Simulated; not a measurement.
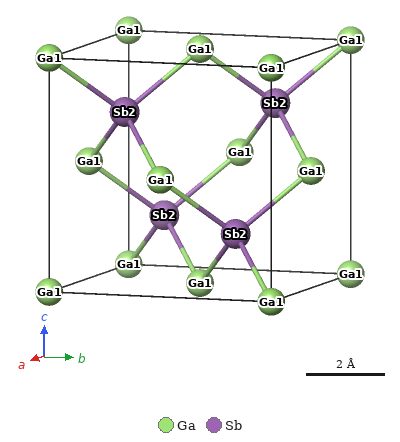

The input geometry (ball-and-stick view of the cell 4 times as large as that of the calculation, set on its symmetry axes, seen slightly off an axis; atoms are numbered from 1 in the order of the input). Near neighbours in the crystal (not all of them lie inside the picture): Ga has 4 Sb at 2.62 Å; Sb has 4 Ga at 2.62 Å.

Geometry relaxation, with input and output: GaSb (part 1 of 2)

GaSb (2 atoms in the cell), computed with DFT LDA, scalar-relativistic, plane waves, PAW, no spin polarisation.

The structure derives from an entry of the Crystallography Open Database. It belongs to a series of runs on one base structure; here: relaxed at 16 GPa. Figures and captions count atoms from 1; the log counts them from 0 in places.

### Input
```yaml
crystal:
  lattice:
    - [0.0, 3.0250672251, 3.0250672251]
    - [3.0250672251, 0.0, 3.0250672251]
    - [3.0250672251, 3.0250672251, 0.0]
  atoms:
    - { symbol: Ga, position: [0.0, 0.0, 0.0] }
    - { symbol: Sb, position: [0.75, 0.75, 0.75] }
basis:
  ecutwfc: 420
kpoints:
  mp_grid: { grid: [12, 12, 12] }
hamiltonian:
  xc: lda
scf:
  occupations: { method: fermi_dirac, width: 0.15 }
output:
  forces: true
  stress: true
  eigenvalues: true
relax:
  adjacent_minimum: "off"
  f_tol: 0.001
  max_steps: 60
  cell: { stress_tol: 0.02, p_target: 16.0 }
```

Command:
```bash
dft run input.yaml --threads 1 --pin off --max-ram 3072MiB --backend cpu --events-out ev --progress --plain --runs-dir out
```

### What the program printed
```
Engine: dft, aarch64-unknown-linux-gnu
Pseudopotentials: kind: paw
Pseudopotential: Ga, paw, valence charge 13, recommended cutoff 420 eV (normal), Ga.paw
Pseudopotential: Sb, paw, valence charge 15, recommended cutoff 420 eV (normal), Sb.paw
Functional definition: SPW92
  exchange = slater_x
  correlation = pw_c
Crystal: 2 atoms, lattice volume = 55.365 Å³
Basis set: ecut = 420 eV, 1067 PW (Γ)
Bands: 18, of which v1, the nominal top of the filled ones, is band 14 counted from 1 (13 counted from 0)
Symmetry: 24 space group operations
Space group: F-43m (ITA 216), of the structure as read, at distance tolerance 3.8e-5 Å
k-points: 72 of 1728 (time reversal used)
Non-local potential: Ga, projectors of the file, l = 0: 2, l = 1: 2, l = 2: 3, l = 3: 1
Non-local potential: Sb, projectors of the file, l = 0: 2, l = 1: 2, l = 2: 2, l = 3: 2
PAW form: soft (Blöchl's): semilocal exchange-correlation on the pseudo side does not see the compensation charge
PAW frozen core: Ga, regenerated for the run's functional, and the local potential with it (the file was generated under x = pbe(κ = 0.804, μ = 0.2195149727645171), c = pbe(β = 0.06672455060314922))
PAW frozen core: Sb, regenerated for the run's functional, and the local potential with it (the file was generated under x = pbe(κ = 0.804, μ = 0.2195149727645171), c = pbe(β = 0.06672455060314922))
PAW one-centre angular grid: Ga, 590 points (default); XC on 64 Gauss nodes
PAW one-centre angular grid: Sb, 590 points (default); XC on 64 Gauss nodes
Initial density: superposition of atomic densities (neutral atoms: chi_scale 0, normalization atom), corrected by the library's trained network
Initial wavefunctions: pseudopotential atomic-orbital guess
Functional: x = slater, c = lda
SCF iter   1: F=—  HF=-10043.059265 eV  |F-HF|=—  |Δ(HF+E_count)|=         —  Δρ=5.80e-3  dr2=8.79e-3  ethr=1.77e-3  ⟨swp⟩=5.2  Hψ=6477  notcnv=0
preconditioner: auto → Kerker (q_TF=auto, 2.435 Å⁻¹)  [metal: Δε(μ)=0.292 eV  Ē_g=14.729 eV  σ=0.150 eV  W_gap=0.45  n_scr=14 (ndim 8)  ℏωp=21.2 eV  f_vac=0.084  D(μ)=0.07/eV (n_scr^D=0)]
SCF iter   2: F=—  HF=-10043.055855 eV  |F-HF|=—  |Δ(HF+E_count)|=   3.41e-3  Δρ=3.36e-3  dr2=3.34e-3  ethr=3.14e-5  ⟨swp⟩=1.9  Hψ=2240  notcnv=0
SCF iter   3: F=—  HF=-10043.055262 eV  |F-HF|=—  |Δ(HF+E_count)|=   5.93e-4  Δρ=5.64e-4  dr2=1.62e-4  ethr=1.19e-5  ⟨swp⟩=2.1  Hψ=2302  notcnv=0
SCF iter   4: F=—  HF=-10043.055226 eV  |F-HF|=—  |Δ(HF+E_count)|=   3.68e-5  Δρ=2.74e-4  dr2=6.61e-5  ethr=5.78e-7  ⟨swp⟩=2.0  Hψ=2307  notcnv=0
SCF iter   5: F=—  HF=-10043.055228 eV  |F-HF|=—  |Δ(HF+E_count)|=   2.83e-6  Δρ=1.88e-4  dr2=2.34e-5  ethr=2.36e-7  ⟨swp⟩=2.0  Hψ=1661  notcnv=0
SCF iter   6: F=—  HF=-10043.055228 eV  |F-HF|=—  |Δ(HF+E_count)|=   5.44e-8  Δρ=5.21e-5  dr2=3.29e-6  ethr=8.34e-8  ⟨swp⟩=2.1  Hψ=2044  notcnv=0
SCF iter   7: F=—  HF=-10043.055229 eV  |F-HF|=—  |Δ(HF+E_count)|=   3.57e-7  Δρ=3.68e-5  dr2=6.49e-7  ethr=1.18e-8  ⟨swp⟩=2.6  Hψ=2434  notcnv=0
SCF iter   8: F=-10043.055229 eV  HF=-10043.055229 eV  |F-HF|=3.64e-10  |Δ(HF+E_count)|=   2.82e-7  Δρ=3.91e-6  dr2=1.12e-8  ethr=3.57e-10  ⟨swp⟩=3.6  Hψ=5726  notcnv=0
SCF 1 converged in 8 iterations: F = -10043.055229 eV  dr2 = 1.12e-8
  greatest PAW one-centre occupation: 0.998 electrons in one spin orbital (limit 2), on the Sb atom at site 1 (counted from 0), in its partial waves of l = 2
relax step   1: F+E_penalty+E_count = -10043.05522853 eV  Δ(F+E_penalty+E_count) = +0.000e0 eV  max|allowed force component| = 1.573e-16 eV/Å  Δτ_max = 0.0000 Å  P = -0.000 GPa  Ω = 55.365 Å³  (8 SCF iters, dr2 threshold 1.00e-7 eV, accepted)
Crystal: 2 atoms, lattice volume = 47.656 Å³
Basis set: ecut = 420 eV, 941 PW (Γ)
Initial density: handed on by an earlier stage of this run
Initial wavefunctions: those handed on with the density
iter 1 solved again at ethr=7.44e-5 eV; its pass at ethr=3.10e-3 eV (dr2=2.08e-2 eV) is discarded
SCF iter   1: F=—  HF=-10042.816601 eV  |F-HF|=—  |Δ(HF+E_count)|=         —  Δρ=6.29e-3  dr2=2.11e-2  ethr=7.44e-5  ⟨swp⟩=1.0  Hψ=7834  notcnv=0
preconditioner: auto → none  [insulator: Δε(μ)=0.545 eV  Ē_g=15.464 eV  σ=0.150 eV  W_gap=0.71  n_scr=14 (ndim 8)  ℏωp=22.8 eV  f_vac=0.014  D(μ)=0.05/eV (n_scr^D=0)  ε∞_Penn≈3.2]
SCF iter   2: F=—  HF=-10042.810891 eV  |F-HF|=—  |Δ(HF+E_count)|=   5.71e-3  Δρ=2.69e-3  dr2=3.17e-3  ethr=7.44e-5  ⟨swp⟩=1.1  Hψ=1300  notcnv=0
SCF iter   3: F=—  HF=-10042.810343 eV  |F-HF|=—  |Δ(HF+E_count)|=   5.48e-4  Δρ=5.83e-4  dr2=1.24e-4  ethr=1.13e-5  ⟨swp⟩=2.7  Hψ=1858  notcnv=0
SCF iter   4: F=—  HF=-10042.810284 eV  |F-HF|=—  |Δ(HF+E_count)|=   5.91e-5  Δρ=2.17e-4  dr2=1.52e-5  ethr=4.43e-7  ⟨swp⟩=2.1  Hψ=2023  notcnv=0
SCF iter   5: F=—  HF=-10042.810280 eV  |F-HF|=—  |Δ(HF+E_count)|=   3.44e-6  Δρ=7.21e-5  dr2=1.29e-6  ethr=5.41e-8  ⟨swp⟩=2.0  Hψ=1932  notcnv=0
SCF iter   6: F=-10042.810280 eV  HF=-10042.810280 eV  |F-HF|=1.23e-8  |Δ(HF+E_count)|=   4.37e-8  Δρ=7.29e-6  dr2=1.58e-8  ethr=7.14e-10  ⟨swp⟩=6.2  Hψ=6285  notcnv=0
SCF 2 converged in 6 iterations: F = -10042.810280 eV  dr2 = 1.58e-8
relax step   2: F+E_penalty+E_count = -10042.81028035 eV  Δ(F+E_penalty+E_count) = +2.449e-1 eV  max|allowed force component| = 1.018e-16 eV/Å  Δτ_max = 0.0000 Å  P = +11.840 GPa  Ω = 47.656 Å³  energy of the carried Pulay correction = +1.624e-3 eV  (6 SCF iters, dr2 threshold 2.00e-7 eV, accepted)
Crystal: 2 atoms, lattice volume = 45.438 Å³
Basis set: ecut = 420 eV, 893 PW (Γ)
iter 1 solved again at ethr=8.81e-6 eV; its pass at ethr=3.10e-3 eV (dr2=2.47e-3 eV) is discarded
SCF iter   1: F=—  HF=-10042.610244 eV  |F-HF|=—  |Δ(HF+E_count)|=         —  Δρ=2.36e-3  dr2=2.51e-3  ethr=8.81e-6  ⟨swp⟩=2.4  Hψ=8190  notcnv=0
preconditioner: auto → none  [insulator: Δε(μ)=0.415 eV  Ē_g=22.061 eV  σ=0.150 eV  W_gap=0.59  n_scr=14 (ndim 8)  ℏωp=29.1 eV  f_vac=0.019  D(μ)=0.06/eV (n_scr^D=0)  ε∞_Penn≈2.7]
SCF iter   2: F=—  HF=-10042.609560 eV  |F-HF|=—  |Δ(HF+E_count)|=   6.85e-4  Δρ=9.88e-4  dr2=3.94e-4  ethr=8.81e-6  ⟨swp⟩=1.0  Hψ=1296  notcnv=0
SCF iter   3: F=—  HF=-10042.609492 eV  |F-HF|=—  |Δ(HF+E_count)|=   6.82e-5  Δρ=1.68e-4  dr2=7.30e-6  ethr=1.41e-6  ⟨swp⟩=2.0  Hψ=1594  notcnv=0
SCF iter   4: F=—  HF=-10042.609492 eV  |F-HF|=—  |Δ(HF+E_count)|=   2.36e-7  Δρ=6.50e-5  dr2=1.28e-6  ethr=2.61e-8  ⟨swp⟩=2.2  Hψ=2321  notcnv=0
SCF iter   5: F=—  HF=-10042.609492 eV  |F-HF|=—  |Δ(HF+E_count)|=   2.29e-7  Δρ=2.87e-5  dr2=2.36e-7  ethr=4.59e-9  ⟨swp⟩=2.0  Hψ=1899  notcnv=0
SCF iter   6: F=-10042.609491 eV  HF=-10042.609491 eV  |F-HF|=1.59e-8  |Δ(HF+E_count)|=   1.96e-8  Δρ=6.07e-6  dr2=1.36e-8  ethr=7.14e-10  ⟨swp⟩=5.0  Hψ=4666  notcnv=0
SCF 3 converged in 6 iterations: F = -10042.609491 eV  dr2 = 1.36e-8
relax step   3: F+E_penalty+E_count = -10042.60949148 eV  Δ(F+E_penalty+E_count) = +2.008e-1 eV  max|allowed force component| = 6.476e-17 eV/Å  Δτ_max = 0.0000 Å  P = +17.457 GPa  Ω = 45.438 Å³  energy of the carried Pulay correction = +2.138e-3 eV  (6 SCF iters, dr2 threshold 2.00e-7 eV, accepted)
Crystal: 2 atoms, lattice volume = 45.978 Å³
iter 1 solved again at ethr=5.78e-7 eV; its pass at ethr=3.10e-3 eV (dr2=1.62e-4 eV) is discarded
SCF iter   1: F=—  HF=-10042.665717 eV  |F-HF|=—  |Δ(HF+E_count)|=         —  Δρ=6.02e-4  dr2=1.62e-4  ethr=5.78e-7  ⟨swp⟩=3.6  Hψ=8421  notcnv=0
preconditioner: auto → none  [insulator: Δε(μ)=0.427 eV  Ē_g=22.007 eV  σ=0.150 eV  W_gap=0.60  n_scr=14 (ndim 8)  ℏωp=29.0 eV  f_vac=0.032  D(μ)=0.06/eV (n_scr^D=0)  ε∞_Penn≈2.7]
SCF iter   2: F=—  HF=-10042.665674 eV  |F-HF|=—  |Δ(HF+E_count)|=   4.33e-5  Δρ=2.47e-4  dr2=2.49e-5  ethr=5.78e-7  ⟨swp⟩=1.0  Hψ=1296  notcnv=0
SCF iter   3: F=—  HF=-10042.665669 eV  |F-HF|=—  |Δ(HF+E_count)|=   4.65e-6  Δρ=4.00e-5  dr2=5.12e-7  ethr=8.90e-8  ⟨swp⟩=2.0  Hψ=1584  notcnv=0
SCF iter   4: F=-10042.665669 eV  HF=-10042.665669 eV  |F-HF|=8.62e-8  |Δ(HF+E_count)|=   6.23e-8  Δρ=1.53e-5  dr2=8.21e-8  ethr=7.14e-10  ⟨swp⟩=6.9  Hψ=6663  notcnv=0
SCF 4 converged in 4 iterations: F = -10042.665669 eV  dr2 = 8.21e-8
relax step   4: F+E_penalty+E_count = -10042.66566891 eV  Δ(F+E_penalty+E_count) = -5.618e-2 eV  max|allowed force component| = 3.932e-17 eV/Å  Δτ_max = 0.0000 Å  P = +15.965 GPa  Ω = 45.978 Å³  energy of the carried Pulay correction = +2.011e-3 eV  (4 SCF iters, dr2 threshold 2.00e-7 eV, accepted)
Crystal: 2 atoms, lattice volume = 45.965 Å³
iter 1 solved again at ethr=5.43e-10 eV; its pass at ethr=3.10e-3 eV (dr2=1.52e-7 eV) is discarded
SCF iter   1: F=—  HF=-10042.664405 eV  |F-HF|=—  |Δ(HF+E_count)|=         —  Δρ=1.83e-5  dr2=1.65e-7  ethr=5.43e-10  ⟨swp⟩=2.3  Hψ=7527  notcnv=0
preconditioner: auto → none  [insulator: Δε(μ)=0.429 eV  Ē_g=22.007 eV  σ=0.150 eV  W_gap=0.60  n_scr=14 (ndim 8)  ℏωp=29.0 eV  f_vac=0.027  D(μ)=0.06/eV (n_scr^D=0)  ε∞_Penn≈2.7]
SCF iter   2: F=—  HF=-10042.664405 eV  |F-HF|=—  |Δ(HF+E_count)|=   6.91e-8  Δρ=1.13e-5  dr2=2.95e-8  ethr=5.43e-10  ⟨swp⟩=2.0  Hψ=1946  notcnv=0
SCF iter   3: F=—  HF=-10042.664405 eV  |F-HF|=—  |Δ(HF+E_count)|=   8.75e-9  Δρ=2.68e-6  dr2=2.38e-9  ethr=1.07e-11  ⟨swp⟩=3.6  Hψ=5576  notcnv=0
SCF iter   4: F=-10042.664405 eV  HF=-10042.664405 eV  |F-HF|=1.46e-11  |Δ(HF+E_count)|=   1.47e-9  Δρ=5.15e-7  dr2=7.60e-11  ethr=8.51e-12  ⟨swp⟩=4.6  Hψ=4445  notcnv=0
SCF 5 converged in 4 iterations: F = -10042.664405 eV  dr2 = 7.60e-11
relax step   5: F+E_penalty+E_count = -10042.66440501 eV  Δ(F+E_penalty+E_count) = +1.264e-3 eV  max|allowed force component| = 2.776e-17 eV/Å  Δτ_max = 0.0000 Å  P = +16.000 GPa  Ω = 45.965 Å³  energy of the carried Pulay correction = +2.014e-3 eV  (4 SCF iters, dr2 threshold 3.01e-9 eV, accepted)
Initial wavefunctions: pseudopotential atomic-orbital guess (no wavefunctions were taken with the density)
iter 1 solved again at ethr=1.16e-7 eV; its pass at ethr=3.10e-3 eV (dr2=3.23e-5 eV) is discarded
SCF iter   1: F=—  HF=-10042.662607 eV  |F-HF|=—  |Δ(HF+E_count)|=         —  Δρ=1.77e-4  dr2=2.90e-6  ethr=1.16e-7  ⟨swp⟩=2.8  Hψ=9813  notcnv=0
preconditioner: auto → none  [insulator: Δε(μ)=0.429 eV  Ē_g=22.007 eV  σ=0.150 eV  W_gap=0.60  n_scr=14 (ndim 8)  ℏωp=29.0 eV  f_vac=0.025  D(μ)=0.06/eV (n_scr^D=0)  ε∞_Penn≈2.7]
SCF iter   2: F=—  HF=-10042.662604 eV  |F-HF|=—  |Δ(HF+E_count)|=   2.81e-6  Δρ=1.15e-4  dr2=1.97e-6  ethr=1.04e-8  ⟨swp⟩=2.0  Hψ=1701  notcnv=0
SCF iter   3: F=—  HF=-10042.662604 eV  |F-HF|=—  |Δ(HF+E_count)|=   4.34e-7  Δρ=2.82e-5  dr2=2.89e-7  ethr=7.04e-9  ⟨swp⟩=2.0  Hψ=1944  notcnv=0
SCF iter   4: F=—  HF=-10042.662604 eV  |F-HF|=—  |Δ(HF+E_count)|=   3.39e-7  Δρ=4.23e-6  dr2=2.19e-9  ethr=1.03e-9  ⟨swp⟩=2.0  Hψ=1947  notcnv=0
SCF iter   5: F=—  HF=-10042.662604 eV  |F-HF|=—  |Δ(HF+E_count)|=   1.09e-9  Δρ=1.28e-6  dr2=1.67e-10  ethr=7.84e-12  ⟨swp⟩=2.0  Hψ=2333  notcnv=0
SCF iter   6: F=—  HF=-10042.662604 eV  |F-HF|=—  |Δ(HF+E_count)|=  1.53e-10  Δρ=1.90e-7  dr2=4.59e-12  ethr=1.00e-12  ⟨swp⟩=2.0  Hψ=2310  notcnv=0
SCF iter   7: F=-10042.662604 eV  HF=-10042.662604 eV  |F-HF|=1.82e-12  |Δ(HF+E_count)|=  1.82e-12  Δρ=1.76e-8  dr2=7.46e-14  ethr=1.00e-12  ⟨swp⟩=5.0  Hψ=5203  notcnv=0
SCF 6 converged in 7 iterations: F = -10042.662604 eV  dr2 = 7.46e-14
relax step   6: F+E_penalty+E_count = -10042.66260403 eV  Δ(F+E_penalty+E_count) = +1.801e-3 eV  max|allowed force component| = 5.551e-17 eV/Å  Δτ_max = 0.0000 Å  P = +15.983 GPa  Ω = 45.965 Å³  stress off target by 1.73e-2 GPa  SCF on the basis re-selected at this cell (its energy is not comparable with the rows above)  (7 SCF iters)
```

Time and hardware: the LDA cell relaxation behind this (2 atoms in its input) took 42 s on one thread of Arm Neoverse V1, with a peak memory of 0.39 GiB. The host was shared, and the program was a development build.
